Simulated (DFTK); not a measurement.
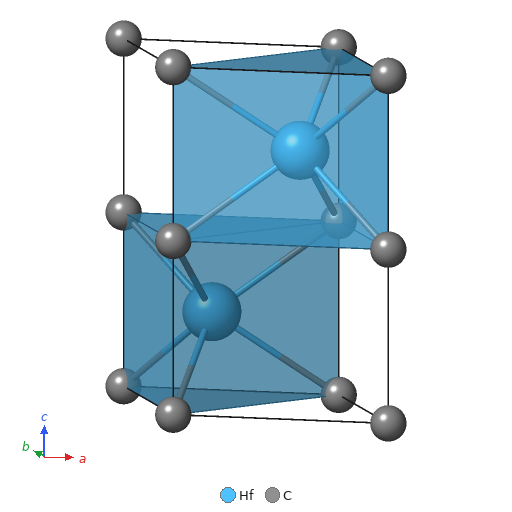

System: HfC, space group P6_3/mmc (No. 194). The picture shows the conventional cell.

Structure:
```
CELL_PARAMETERS angstrom
3.34287 0.00000 0.00000
-1.67143 2.89501 0.00000
0.00000 0.00000 5.20271
ATOMIC_POSITIONS crystal
Hf 0.33333 0.66667 0.25000
Hf 0.66667 0.33333 0.75000
C 0.00000 0.00000 0.50000
C 0.00000 0.00000 0.00000
```

How it was computed, with DFTK 0.8.2: plane-wave DFT, no spin polarisation; energies at scaled volumes of the given cell, shape and fractions fixed, counted from the fit's minimum, third-order Birch-Murnaghan fit. Level: PBEsol.

- k mesh: 9×9×5
- occupations: Fermi–Dirac
- smearing width: 0.05 eV
- potentials: dojo.nc.sr.pbesol.v0_4_1.standard
- wave cutoff: 1116 eV

What does the calculation give for the energy and pressure against volume? The volume takes the values 11.83, 12.08, 12.34, 12.59, 12.84, 13.09, 13.34 Å³/atom.

A third-order Birch–Murnaghan fit gives V0 = 12.21 Å³/atom, B0 = 249 GPa and B′ = 4.1. The energy is 9.82 meV/atom at volume 11.83 Å³/atom and 69.84 meV/atom at 13.34 Å³/atom; the lowest computed point is at volume 12.34 Å³/atom (0.92 meV/atom). The pressure falls from 8.39 GPa at volume 11.83 Å³/atom to −18.46 GPa at 13.34 Å³/atom, and changes sign near 12.21 Å³/atom.

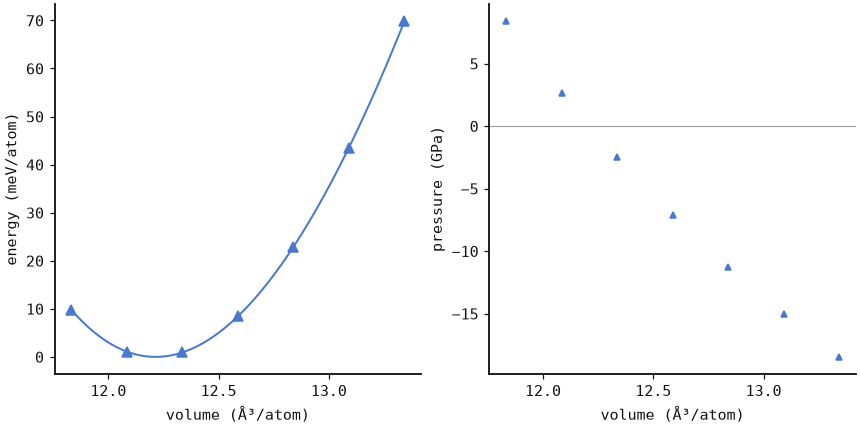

Caveats: shape and atomic fractions are frozen while scaling, which makes layered, chain and framework solids too stiff.

Timing: the PBEsol equation of state behind this (4 atoms in its input) took 61 min on one thread of AMD EPYC 7571. Launch command: `julia --threads=1 run.jl`. The host was shared, so the time is rough.
